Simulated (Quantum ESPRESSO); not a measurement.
# The crystal structure of Fe₂GeO₄

Fe₂GeO₄ (space group I4₁/amd, No. 141); a = 5.832 Å and c = 8.291 Å. Cell and atoms were relaxed with LDA in Quantum ESPRESSO.

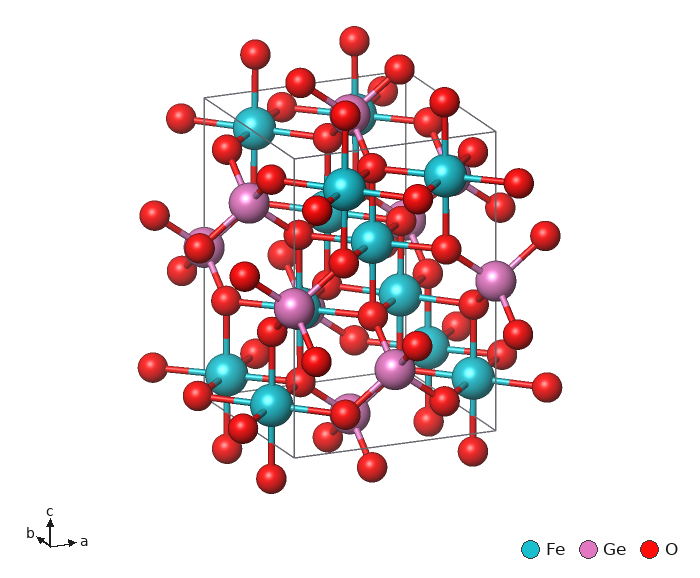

The frame is the conventional cell. Atoms beyond the cell are drawn where they complete the neighbours of those inside.

Around each Fe lie six O, at the corners of an octahedron, 2.04–2.08 Å away. Around each Ge lie four O, at the corners of a tetrahedron, 1.79 Å away. The FeO₆ octahedra share edges with one another. No two GeO₄ tetrahedra have an atom in common. Each O is bound to three Fe and one Ge. Taken together, the bonds run through the whole crystal in three dimensions.

With 4 formula units in a cell of 282.0 Å³ the density is 5.85 g/cm³.

Cost of the run (Quantum ESPRESSO's pw.x, cell relaxation, LDA, spin-polarised, Fe2GeO4, 14 atoms, k-mesh 4×4×4, cutoff 612.3 eV): 19 min of wall time on 8 MPI ranks of Intel Xeon Platinum 8375C at 2.90GHz (Ice Lake), shared host.

[This study's Quantum ESPRESSO runs used version 7.5.]
